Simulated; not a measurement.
# Bi_Al in AlN (P6_3mc), charge +1

One charge state (+1) of a substitutional impurity in AlN (P6_3mc), run in a cell of 72 host atoms with 1 Al taken out and 1 Bi put in.

Program: an electronic-structure code. Level of theory: plane-wave PAW DFT, r2SCAN and HSE06; relaxation and single points of a defect supercell at fixed charge in a uniform background. Results are calculated unless marked as measured.

### 1. The starting structure

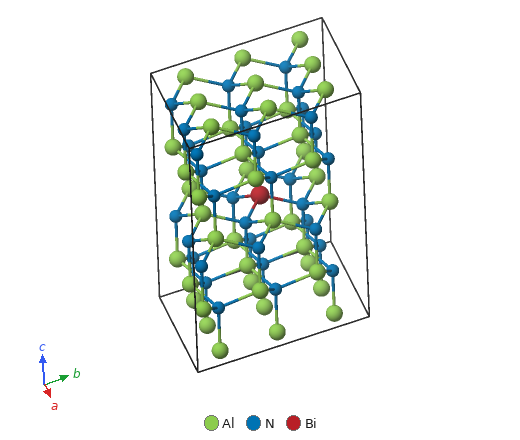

Start, viewed slightly off an axis; aluminium green, nitrogen blue, bismuth red. Some periodic images of atoms are drawn too.

The cell holds 72 atoms: 35 Al, 36 N and 1 Bi. Its edges and angles: a = 9.320 Å, b = 9.320 Å, c = 9.956 Å, α = 90.0°, β = 90.0°, γ = 120.0°. It derives from AlN (space group P6_3mc). Nearest the centre at fractional (0.444, 0.556, 0.500): Bi34 at 0.00 Å, N11 at 1.89 Å, N43 at 1.89 Å, N35 at 1.89 Å, N40 at 1.90 Å, Al9 at 3.07 Å, Al13 at 3.07 Å, Al41 at 3.07 Å. The cell carries charge +1.

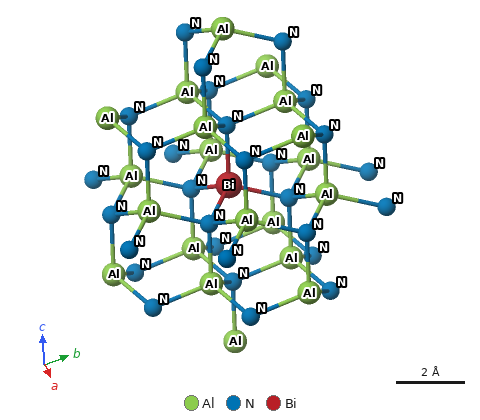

The atoms within 5 Å of the centre.

As a file:

```xyz
72
Lattice="9.3196 0.0000 0.0000 -4.6598 8.0710 0.0000 0.0000 0.0000 9.9565" Properties=species:S:1:pos:R:3 pbc="T T T"
Al    1.5533    0.8968    2.4852
Al    0.0000    1.7936    4.9743
N     1.5533    0.8968    4.3848
N     0.0000    1.7936    1.8957
Al    1.5533    0.8968    7.4634
Al    0.0000    1.7936    9.9525
N     1.5533    0.8968    9.3631
N     0.0000    1.7936    6.8739
Al    0.0000    3.5871    2.4852
Al   -1.5533    4.4839    4.9743
N     0.0000    3.5871    4.3848
N    -1.5533    4.4839    1.8957
Al    0.0000    3.5871    7.4634
Al   -1.5533    4.4839    9.9525
N     0.0000    3.5871    9.3631
N    -1.5533    4.4839    6.8739
Al   -1.5533    6.2774    2.4852
Al   -3.1065    7.1742    4.9743
N    -1.5533    6.2774    4.3848
N    -3.1065    7.1742    1.8957
Al   -1.5533    6.2774    7.4634
Al   -3.1065    7.1742    9.9525
N    -1.5533    6.2774    9.3631
N    -3.1065    7.1742    6.8739
Al    4.6598    0.8968    2.4852
Al    3.1065    1.7936    4.9743
N     4.6598    0.8968    4.3848
N     3.1065    1.7936    1.8957
Al    4.6598    0.8968    7.4634
Al    3.1065    1.7936    9.9525
N     4.6598    0.8968    9.3631
N     3.1065    1.7936    6.8739
Al    3.1065    3.5871    2.4852
Bi    1.5533    4.4839    4.9743
N     3.1065    3.5871    4.3848
N     1.5533    4.4839    1.8957
Al    3.1065    3.5871    7.4634
Al    1.5533    4.4839    9.9525
N     3.1065    3.5871    9.3631
N     1.5533    4.4839    6.8739
Al    1.5533    6.2774    2.4852
Al    0.0000    7.1742    4.9743
N     1.5533    6.2774    4.3848
N     0.0000    7.1742    1.8957
Al    1.5533    6.2774    7.4634
Al    0.0000    7.1742    9.9525
N     1.5533    6.2774    9.3631
N     0.0000    7.1742    6.8739
Al    7.7663    0.8968    2.4852
Al    6.2130    1.7936    4.9743
N     7.7663    0.8968    4.3848
N     6.2130    1.7936    1.8957
Al    7.7663    0.8968    7.4634
Al    6.2130    1.7936    9.9525
N     7.7663    0.8968    9.3631
N     6.2130    1.7936    6.8739
Al    6.2130    3.5871    2.4852
Al    4.6598    4.4839    4.9743
N     6.2130    3.5871    4.3848
N     4.6598    4.4839    1.8957
Al    6.2130    3.5871    7.4634
Al    4.6598    4.4839    9.9525
N     6.2130    3.5871    9.3631
N     4.6598    4.4839    6.8739
Al    4.6598    6.2774    2.4852
Al    3.1065    7.1742    4.9743
N     4.6598    6.2774    4.3848
N     3.1065    7.1742    1.8957
Al    4.6598    6.2774    7.4634
Al    3.1065    7.1742    9.9525
N     4.6598    6.2774    9.3631
N     3.1065    7.1742    6.8739
```

Known beforehand: the electronic dielectric constant, (4.49, 4.49, 4.72), and the static one, (8.15, 8.15, 9.65), computed on the host (DFPT, PBEsol, on the r2SCAN cell), and a cell off the functional's own equilibrium shifts the ionic part.

The cell's shortest repeat is 9.3 Å.

Spin is on, and the cell's moment is fixed at 1 μB.

### 2. Geometry, r2SCAN

Each atom starts 0.05 Å or so off its site in a random direction: a symmetric start keeps its symmetry, and would miss off-centre moves and Jahn–Teller distortions. Forces are taken at one point at (¼, ¼, ¼). The cell holds 1 electron fewer than the neutral one, with a uniform background that keeps it neutral on the whole. The electron count is odd, so at least one spin is unpaired; this run locks the moment at 1 μB.

qp1_M1.relax/input.yaml

```yaml
crystal:
  lattice:
    - [3.10652185, 3.0e-08, 0.0]
    - [-1.55326095, 2.69032682, 0.0]
    - [0.0, 0.0, 4.97823886]
  atoms:
    - { symbol: Al, position: [0.666667, 0.333333, 0.499203] }
    - { symbol: Al, position: [0.333333, 0.666667, 0.999203] }
    - { symbol: "N", position: [0.666667, 0.333333, 0.880797] }
    - { symbol: "N", position: [0.333333, 0.666667, 0.380797] }
  supercell: [3, 3, 2]
  defects: [{ substitution: { at: 33, symbol: Bi } }]
total_charge: 1
basis:
  ecutwfc: 500
  xc_grid: 2
hamiltonian:
  xc: r2scan
  pseudopotentials: { kind: paw, paw: { folder: soft_1 } }
kpoints:
  mp_grid: { grid: [1, 1, 1], shift: [0.25, 0.25, 0.25] }
magnetization:
  spin_polarized: true
  initial_magnetization: 1
  spin_locking: { lock_magnetization: hard }
scf:
  occupations: { method: fixed }
  max_iter: 60
output:
  forces: true
  charged_corrections:
    epsilon: [4.49, 4.49, 4.72]
    static_epsilon: [8.15, 8.15, 9.65]
    defect_position: [0.444444, 0.555556, 0.499602]
relax:
  f_tol: 0.02
  max_steps: 60
  random_displacement: { amplitude: 0.05, seed: 2000 }
checkpoint:
  write: "../qp1_M1.relax.run"
  compress: false
  write_wavefunctions: true
  write_every: 100000
```

Launch:

```console
> dft run input.yaml --threads 8 --pin off --max-ram 18841MiB --backend cpu --events-out ev --progress --plain --runs-dir out
```

Numbers of over 12 decimals in the logs are rounded to 6 here.

The program printed:

```text
[... repeated set-up lines and file paths are left out, and long positions are rounded to six places ...]
Warning: This run holds its total moment fixed (magnetization.spin_locking.lock_magnetization: hard) and mixes its density by anderson or broyden (scf.mixing.algorithm, typed or taken by auto). [...]
Engine: dft, aarch64-unknown-linux-gnu
Pseudopotentials: kind: paw
Pseudopotential: Al, paw, valence charge 3, recommended cutoff 500 eV (meta_gga), soft_1/Al.paw
Pseudopotential: N, paw, valence charge 5, recommended cutoff 500 eV (meta_gga), soft_1/N.paw
Pseudopotential: Bi, paw, valence charge 15, recommended cutoff 500 eV (meta_gga), soft_1/Bi.paw
Functional definition: r2SCAN
  parameter k0 = 0.174
  parameter k1 = 0.065
  parameter a1 = 4.9479
  exchange = r2scan_x(k0 = k0, k1 = k1, a1 = a1)
  correlation = r2scan_c
Crystal: 72 atoms, lattice volume = 748.907 Å³
Basis set: ecut = 500 eV, 18913 PW (Γ), exchange–correlation on 144×144×150 points (8 copies of the dense FFT grid, shifted against one another)
Bands: 222, of which v1, the nominal top of the filled ones, is band 150 counted from 1 (149 counted from 0)
Symmetry: 1 space group operations
k-points: 1
Non-local potential: Al, projectors of the file, l = 0: 2, l = 1: 2, l = 2: 1
Non-local potential: N, projectors of the file, l = 0: 2, l = 1: 2, l = 2: 1
Non-local potential: Bi, projectors of the file, l = 0: 2, l = 1: 2, l = 2: 2, l = 3: 1
PAW form: soft (Blöchl's): semilocal exchange-correlation on the pseudo side does not see the compensation charge
PAW frozen core: Al, regenerated for the run's functional (the file was generated under x = pbe(κ = 0.804, μ = 0.219515), c = pbe(β = 0.066725))
PAW frozen core: N, regenerated for the run's functional (the file was generated under x = pbe(κ = 0.804, μ = 0.219515), c = pbe(β = 0.066725))
PAW frozen core: Bi, regenerated for the run's functional (the file was generated under x = pbe(κ = 0.804, μ = 0.219515), c = pbe(β = 0.066725))
PAW one-centre angular grid: Al, 302 points (default); XC on 160 Gauss nodes
PAW one-centre angular grid: N, 302 points (default); XC on 160 Gauss nodes
PAW one-centre angular grid: Bi, 590 points (default); XC on 160 Gauss nodes
Initial density: superposition of atomic densities (chi_scale 0.1, normalization cell, long waves kept (reshape's long-wave potential 0.04 eV rms))
Starting moments: Σ|m| = 1 μB on 72 of 72 sites
Initial wavefunctions: pseudopotential atomic-orbital guess
Functional: x = r2scan, c = r2scan; τ floored in thin density (d = 2e-4 eV/Å³)
SCF iter   1: F=—  HF=-45335.873103 eV  |F-HF|=—  |Δ(HF+E_count)|=         —  Δρ=7.01e-2 (↑7.01e-2 ↓6.99e-2)  dr2=1.81e2  dr2_τ=5.11e0  dr2_m=1.00e-1  M=1.000 μB ∫|m|=1.011 μB  β_m=1.20  ethr=3.10e-3  ⟨swp⟩=5.0  Hψ=1512  notcnv=0  defer=134
preconditioner: auto → Resta (q_TF=auto, 2.341 Å⁻¹)  ε∞=3.3  [insulator: Δε(μ)=1.313 eV  Ē_g=15.332 eV  n_scr=162 (ndim 8)  ℏωp=23.1 eV  f_vac=0.000  ε∞_Penn≈3.3]
spin=Collinear: Resta preconditioning applied to the charge; magnetization (m = ρ↑ − ρ↓) channel mixes plain (no charge-response kernel on spin).
SCF iter   2: F=—  HF=-45299.086730 eV  |F-HF|=—  |Δ(HF+E_count)|=    3.68e1  Δρ=3.59e-2 (↑3.59e-2 ↓3.56e-2)  dr2=4.80e1  dr2_τ=4.08e-1  dr2_m=3.35e-3  M=1.000 μB ∫|m|=1.121 μB  β_m=1.20  ethr=3.10e-3  ⟨swp⟩=3.0  Hψ=763  notcnv=0  defer=140  κ⁻¹=1.0e0(r=1)
SCF iter   3: F=—  HF=-45293.989800 eV  |F-HF|=—  |Δ(HF+E_count)|=    5.10e0  Δρ=1.77e-2 (↑1.77e-2 ↓1.77e-2)  dr2=5.86e0  dr2_τ=6.09e-2  dr2_m=1.23e-3  M=1.000 μB ∫|m|=1.169 μB  β_m=1.20  ethr=3.10e-3  ⟨swp⟩=3.0  Hψ=767  notcnv=0  defer=139  κ⁻¹=5.9e-2(r=2)
SCF iter   4: F=—  HF=-45294.600479 eV  |F-HF|=—  |Δ(HF+E_count)|=   6.11e-1  Δρ=1.18e-2 (↑1.18e-2 ↓1.18e-2)  dr2=2.13e0  dr2_τ=3.07e-2  dr2_m=1.84e-4  M=1.000 μB ∫|m|=1.153 μB  β_m=1.20  ethr=1.96e-3  ⟨swp⟩=2.0  Hψ=464  notcnv=0  defer=141  κ⁻¹=5.6e-3(r=3)
SCF iter   5: F=—  HF=-45294.770766 eV  |F-HF|=—  |Δ(HF+E_count)|=   1.70e-1  Δρ=1.41e-3 (↑1.29e-3 ↓1.41e-3)  dr2=2.92e-2  dr2_τ=1.05e-3  dr2_m=5.64e-4  M=1.000 μB ∫|m|=1.136 μB  β_m=1.20  ethr=7.11e-4  ⟨swp⟩=3.0  Hψ=319  notcnv=0  defer=141  κ⁻¹=7.3e-5(r=4)
SCF iter   6: F=—  HF=-45294.774785 eV  |F-HF|=—  |Δ(HF+E_count)|=   4.02e-3  Δρ=8.67e-4 (↑8.67e-4 ↓8.25e-4)  dr2=1.12e-2  dr2_τ=2.04e-4  dr2_m=1.17e-4  M=1.000 μB ∫|m|=1.145 μB  β_m=1.20  ethr=9.75e-6  ⟨swp⟩=3.0  Hψ=607  notcnv=0  defer=141  κ⁻¹=5.0e-5(r=5)
SCF iter   7: F=—  HF=-45294.775953 eV  |F-HF|=—  |Δ(HF+E_count)|=   1.17e-3  Δρ=3.08e-4 (↑2.89e-4 ↓3.08e-4)  dr2=1.52e-3  dr2_τ=2.71e-5  dr2_m=4.33e-5  M=1.000 μB ∫|m|=1.148 μB  β_m=1.20  ethr=3.76e-6  ⟨swp⟩=3.0  Hψ=606  notcnv=0  defer=141  κ⁻¹=1.2e-5(r=6)
SCF iter   8: F=—  HF=-45294.775959 eV  |F-HF|=—  |Δ(HF+E_count)|=   5.32e-6  Δρ=9.34e-5 (↑8.94e-5 ↓9.34e-5)  dr2=2.54e-4  dr2_τ=2.95e-6  dr2_m=6.02e-7  M=1.000 μB ∫|m|=1.144 μB  β_m=1.20  ethr=5.09e-7  ⟨swp⟩=2.0  Hψ=737  notcnv=0  defer=141  κ⁻¹=1.5e-6(r=7)
SCF iter   9: F=—  HF=-45294.775931 eV  |F-HF|=—  |Δ(HF+E_count)|=   2.72e-5  Δρ=4.61e-5 (↑4.61e-5 ↓4.29e-5)  dr2=5.64e-5  dr2_τ=1.35e-6  dr2_m=4.57e-7  M=1.000 μB ∫|m|=1.144 μB  β_m=1.20  ethr=8.50e-8  ⟨swp⟩=2.0  Hψ=574  notcnv=0  defer=141  κ⁻¹=2.7e-7(r=8)
SCF iter  10: F=—  HF=-45294.775923 eV  |F-HF|=—  |Δ(HF+E_count)|=   8.53e-6  Δρ=2.07e-5 (↑2.02e-5 ↓2.07e-5)  dr2=8.20e-6  dr2_τ=1.95e-7  dr2_m=7.49e-8  M=1.000 μB ∫|m|=1.144 μB  β_m=1.20  ethr=3.34e-9  ⟨swp⟩=3.0  Hψ=1294  notcnv=0  κ⁻¹=2.4e-7(r=8)
SCF iter  11: F=-45294.775922 eV  HF=-45294.775922 eV  |F-HF|=5.72e-8  |Δ(HF+E_count)|=   1.36e-6  Δρ=9.61e-6 (↑9.18e-6 ↓9.61e-6)  dr2=1.36e-6  dr2_τ=4.08e-8  dr2_m=1.70e-8  M=1.000 μB ∫|m|=1.144 μB  ethr=2.74e-9  ⟨swp⟩=3.5  Hψ=1045  notcnv=0
SCF 1 converged in 11 iterations: F = -45294.775922 eV  dr2 = 1.36e-6
  greatest PAW one-centre occupation: 0.990 electrons in one spin orbital (limit 2), on the Bi atom at site 33 (counted from 0), in its partial waves of l = 2
relax step   1: F+E_penalty+E_count = -45294.77592151 eV  Δ(F+E_penalty+E_count) = +0.000e0 eV  max|allowed force component| = 8.592e0 eV/Å  Δτ_max = 0.0000 Å  (11 SCF iters, dr2 threshold 1.00e-5 eV, accepted)
[... the SCF cycles and remarks between the steps are left out from here to the last step ...]
relax step   2: F+E_penalty+E_count = -45300.04266203 eV  Δ(F+E_penalty+E_count) = -5.267e0 eV  max|allowed force component| = 2.075e0 eV/Å  Δτ_max = 0.1918 Å  (8 SCF iters, dr2 threshold 1.00e-4 eV, accepted)
[...]
SCF iter   2: F=—  HF=-45301.166402 eV  |F-HF|=—  |Δ(HF+E_count)|=   7.99e-5  Δρ=1.06e-4 (↑1.06e-4 ↓1.06e-4)  dr2=3.91e-4  dr2_τ=8.92e-7  dr2_m=1.86e-7  M=1.000 μB ∫|m|=1.258 μB  β_m=1.20  ethr=2.32e-7  ⟨swp⟩=2.5  Hψ=607  notcnv=0  defer=138  κ⁻¹=1.0e0(r=1)
SCF iter   3: F=—  HF=-45301.166301 eV  |F-HF|=—  |Δ(HF+E_count)|=   1.01e-4  Δρ=5.03e-5 (↑4.94e-5 ↓5.03e-5)  dr2=7.90e-5  dr2_τ=4.04e-7  dr2_m=1.95e-7  M=1.000 μB ∫|m|=1.258 μB  β_m=1.20  ethr=1.31e-7  ⟨swp⟩=2.5  Hψ=580  notcnv=0  defer=133  κ⁻¹=1.5e-1(r=2)
SCF iter   4: F=—  HF=-45301.165762 eV  |F-HF|=—  |Δ(HF+E_count)|=   5.38e-4  Δρ=2.01e-5 (↑1.94e-5 ↓2.01e-5)  dr2=5.35e-6  dr2_τ=6.08e-8  dr2_m=6.76e-8  M=1.000 μB ∫|m|=1.258 μB  β_m=1.20  ethr=2.64e-8  ⟨swp⟩=2.0  Hψ=569  notcnv=0  defer=133  κ⁻¹=2.5e-3(r=3)
SCF iter   5: F=—  HF=-45301.165763 eV  |F-HF|=—  |Δ(HF+E_count)|=   1.07e-6  Δρ=1.13e-5 (↑1.13e-5 ↓1.12e-5)  dr2=1.72e-6  dr2_τ=1.97e-8  dr2_m=2.09e-8  M=1.000 μB ∫|m|=1.258 μB  β_m=1.20  ethr=1.79e-9  ⟨swp⟩=2.0  Hψ=451  notcnv=0  defer=133  κ⁻¹=1.2e-3(r=4)
SCF iter   6: F=—  HF=-45301.165764 eV  |F-HF|=—  |Δ(HF+E_count)|=   4.78e-7  Δρ=3.03e-6 (↑2.90e-6 ↓3.03e-6)  dr2=1.36e-7  dr2_τ=3.10e-9  dr2_m=4.45e-9  M=1.000 μB ∫|m|=1.258 μB  β_m=1.20  ethr=5.76e-10  ⟨swp⟩=3.0  Hψ=605  notcnv=0  defer=133  κ⁻¹=2.3e-4(r=5)
SCF iter   7: F=-45301.165764 eV  HF=-45301.165764 eV  |F-HF|=2.29e-8  |Δ(HF+E_count)|=   8.79e-8  Δρ=1.14e-6 (↑1.09e-6 ↓1.14e-6)  dr2=1.52e-8  dr2_τ=3.26e-10  dr2_m=1.68e-10  M=1.000 μB ∫|m|=1.258 μB  ethr=3.34e-11  ⟨swp⟩=3.5  Hψ=1051  notcnv=0
SCF 7 converged in 7 iterations: F = -45301.165764 eV  dr2 = 1.52e-8
relax step   7: F+E_penalty+E_count = -45301.16576408 eV  Δ(F+E_penalty+E_count) = -6.977e-4 eV  max|allowed force component| = 5.492e-3 eV/Å  Δτ_max = 0.0035 Å  (7 SCF iters, accepted)
NSCF: frozen V_eff on 1 k-points
the band table was solved once a step of the walk had ended and its energy, with any forces and stress, was formed, with the checks that follow a solve (2448 applications of the Hamiltonian). They found nothing against the state; [...]
iter 1 solved again at ethr=5.09e-12 eV; its pass at ethr=3.10e-3 eV (dr2=1.52e-8 eV) is discarded
SCF iter   1: F=—  HF=-45301.165764 eV  |F-HF|=—  |Δ(HF+E_count)|=         —  Δρ=1.14e-6 (↑1.09e-6 ↓1.14e-6)  dr2=1.52e-8  dr2_τ=3.25e-10  dr2_m=1.69e-10  M=1.000 μB ∫|m|=1.258 μB  β_m=1.20  ethr=5.09e-12  ⟨swp⟩=1.0  Hψ=1238  notcnv=0
SCF iter   2: F=-45301.165764 eV  HF=-45301.165764 eV  |F-HF|=1.35e-8  |Δ(HF+E_count)|=   1.18e-8  Δρ=8.24e-7 (↑8.19e-7 ↓8.24e-7)  dr2=8.40e-9  dr2_τ=1.63e-10  dr2_m=8.62e-12  M=1.000 μB ∫|m|=1.258 μB  ethr=5.08e-12  ⟨swp⟩=2.0  Hψ=751  notcnv=0
SCF 8 converged in 2 iterations: F = -45301.165764 eV  dr2 = 8.40e-9
NSCF: frozen V_eff on 1 k-points
the band table was solved once a step of the walk had ended and its energy, with any forces and stress, was formed, with the checks that follow a solve (1571 applications of the Hamiltonian). They found nothing against the state; [...]
SCF converged after 2 iterations
Stability not checked: this state was not tested for a lower state beside it, because the mixer in use, unlike msr1, does not test its closes by its own steps (another_mixer; see scf.mixing.algorithm and scf.lower_state_search)
Magnetization: 1.0000 μB (150.0000 up, 149.0000 down)
Absolute magnetization: 1.2522 μB (∫|ρ↑−ρ↓|, with the PAW one-centre terms)
Spin contamination: 0.0083 ħ² per cell (⟨S²⟩ above its minimum at these occupations)
Per-site moments (μB) at R_I (Å): [(6.63493548190008e-5, 0.774453), (-0.000582665, 0.763342), (-0.00100253, 0.775795), [... 69 left out ...]
Free energy (F): -45301.165764 eV
Harris-Foulkes:  -45301.165764 eV  (|F-HF|=1.35e-8)
Internal energy: -45301.165764 eV  (E = F + TS)
E sigma→0 (E₀):  -45301.165764 eV
Fermi energy:    9.184294 (↑ 9.184294, ↓ 7.067620) eV
--- Per-component energies (eV) ---
  E_band       = 356.332667
  E_kinetic    = 5911.040771
  E_local      = -9145.955035  (includes V_loc(G=0)·N_el)
  E_nonlocal   = 1974.626065
  E_hartree    = 3459.013193
  E_xc         = -3568.066384
  E_vxc        = -4347.512962  (∫ρ·V_xc dr)
  E_paw        = -31994.278581  (= ΣΔE_a)
  E_vpaw       = -1187.504221  (= ΣTr[D̂ρ^β])
  E_aug_tail   = 0.000520  (compensation charges beyond the density's cutoff)
  E_vtau       = 233.611126  (kinetic-family band-sum trace: ∫τ·v_τ [+ j·A + Jᵃ·Aᵃ] dr)
  E_ewald      = -11935.253558
  E_core_change = -2.292755  (= ΣΔE_core)
  E_smearing   = -0.000000  (= −TS)
  E_closure    = -0.000000  (closes the sum)
  E_deformation_potential = 17.595920  (in the stress; not in F)
  Σ components = -45301.165764   (vs F -45301.165764, Δ=0.00e0)
--- Forces (eV/Å), atoms counted from 1 ---
  atom   1  Al     0.00070457    -0.00028555    -0.00024793
  atom   2  Al     0.00016244    -0.00119268    -0.00083795
  [... 6 atoms left out ...]
  atom   9  Al    -0.00001371    -0.00008045     0.00214753
  [... 1 atom left out ...]
  atom  11  N     -0.00466956    -0.00149662    -0.00467997
  [... 1 atom left out ...]
  atom  13  Al    -0.00207309    -0.00267803     0.00330683
  [... 19 atoms left out ...]
  atom  33  Al     0.00062348     0.00030441     0.00044383
  atom  34  Bi     0.00384675     0.00237475    -0.00591604
  atom  35  N     -0.00086728     0.00434530     0.00203804
  [... 4 atoms left out ...]
  atom  40  N      0.00129624     0.00159037     0.00112495
  atom  41  Al     0.00028566     0.00109355     0.00010393
  [... 1 atom left out ...]
  atom  43  N      0.00254299    -0.00289314     0.00301484
  [... 1 atom left out ...]
  atom  45  Al     0.00075516     0.00108317    -0.00029458
  [... 27 atoms left out ...]
  max |Σ_I F_I| component: 3.09e-2 eV/Å
--- Charged-cell corrections in eV (Makov–Payne, q = +1.000 e, ε = [8.150, 8.150, 9.650]) ---
  F (periodic)     = -45301.165764  (uncorrected; the corrections below are reported, never added to it)
  E_corr1          = +0.262777  (monopole, q²α_M/2ε̄L, of the cell on which ε is isotropic)
  F Makov-Payne    = -45300.902987  (F + E_corr1; no measured alignment; for a localised charge, not one spread in a band: unchecked)
  no potential alignment in this run, which stands beside a crystal: run the host's input off dft write-host-input, and read the two finished runs by dft place-levels (neither reads a slab, a wire or a sheet, whose cell leaves a vacuum)
--- Band table (eV) ---
  k-point 0 ↑: bands = ["-15.3523", "-15.3467", "-15.3102", "-15.1946", [... 214 left out ...] "18.2479", "18.3387", "18.4001", "18.4907"]
  k-point 0 ↓: bands = ["-15.2618", "-15.2548", "-15.2298", "-15.0950", [... 214 left out ...] "18.2614", "18.3495", "18.4286", "18.5410"]
--- Relaxed structure (7 steps of the walk, 7 accepted, 0 SCFs on fresh bases) ---
  F+E_penalty+E_count = -45301.16576408 eV   max|allowed force component| = 5.492e-3 eV/Å
  atoms:
    - { symbol: Al, position: [0.221728, 0.110234, 0.249160] }
    - { symbol: Al, position: [0.104718, 0.215123, 0.500433] }
    [... 6 atoms left out ...]
    - { symbol: Al, position: [0.215871, 0.441070, 0.239606] }
    [... 1 atom left out ...]
    - { symbol: N, position: [0.191388, 0.428646, 0.429039] }
    [... 1 atom left out ...]
    - { symbol: Al, position: [0.214994, 0.440643, 0.760025] }
    [... 19 atoms left out ...]
    - { symbol: Al, position: [0.558215, 0.441455, 0.239926] }
    - { symbol: Bi, position: [0.443552, 0.556268, 0.501401] }
    - { symbol: N, position: [0.569144, 0.430500, 0.429508] }
    [... 4 atoms left out ...]
    - { symbol: N, position: [0.444388, 0.555202, 0.723540] }
    - { symbol: Al, position: [0.558642, 0.783868, 0.239556] }
    [... 1 atom left out ...]
    - { symbol: N, position: [0.571096, 0.808476, 0.428919] }
    [... 1 atom left out ...]
    - { symbol: Al, position: [0.558999, 0.784652, 0.760052] }
    [... 27 atoms left out ...]
```

Elapsed: 94 s, on 8 threads of Arm Neoverse V2, shared host; peak memory 2.8 GiB; 12 min of CPU time.

[end of part 1 of 2]

[Logs are printed without paths, hosts, clocks, repeated set-up lines and the standing remarks that a program may print on its own settings, such as how far it seeks lower states.]

[Hosts, paths, dates, database ids (printed as entryN), source tags and the programs' standing remarks are cut or masked in the printed files.]

[A defect's name tells the site on which it was built; relaxed atoms can leave that site.]

[For some hosts the program warned that the k-mesh of the response run may be too coarse for force constants and the static dielectric constant; such warnings are not shown here.]
